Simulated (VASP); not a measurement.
# Band structure of Mg₂Ge, by element

Mg₂Ge, cubic, space group Fm3̄m (No. 225); a = 6.369 Å. An r²SCAN calculation with spin–orbit coupling by VASP (a plane-wave cutoff of 360 eV and 6 × 6 × 6 k-points). The size of the dots shows how much of each state lies on each element, as shares of the weight projected on atoms.

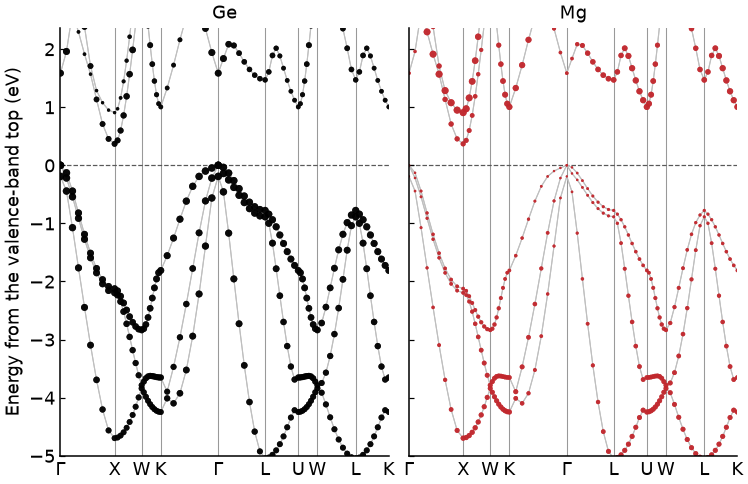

At the valence-band top, at Γ, 91 % of the weight lies on Ge and 9 % on Mg. At the conduction-band bottom, at X, 57 % of the weight lies on Ge and 43 % on Mg. On the lines shown, the highest filled state is at Γ, the lowest empty one at X. The gap between them is 0.37 eV and indirect; the smallest vertical gap is 1.59 eV, at Γ.

The run (VASP, SCF and bands, r2SCAN, spin-orbit, Mg2Ge, 3 atoms, k-mesh 6×6×6, cutoff 360 eV) took 2.4 min on 4 MPI ranks of Intel Xeon Platinum 8559C (Emerald Rapids), shared host.
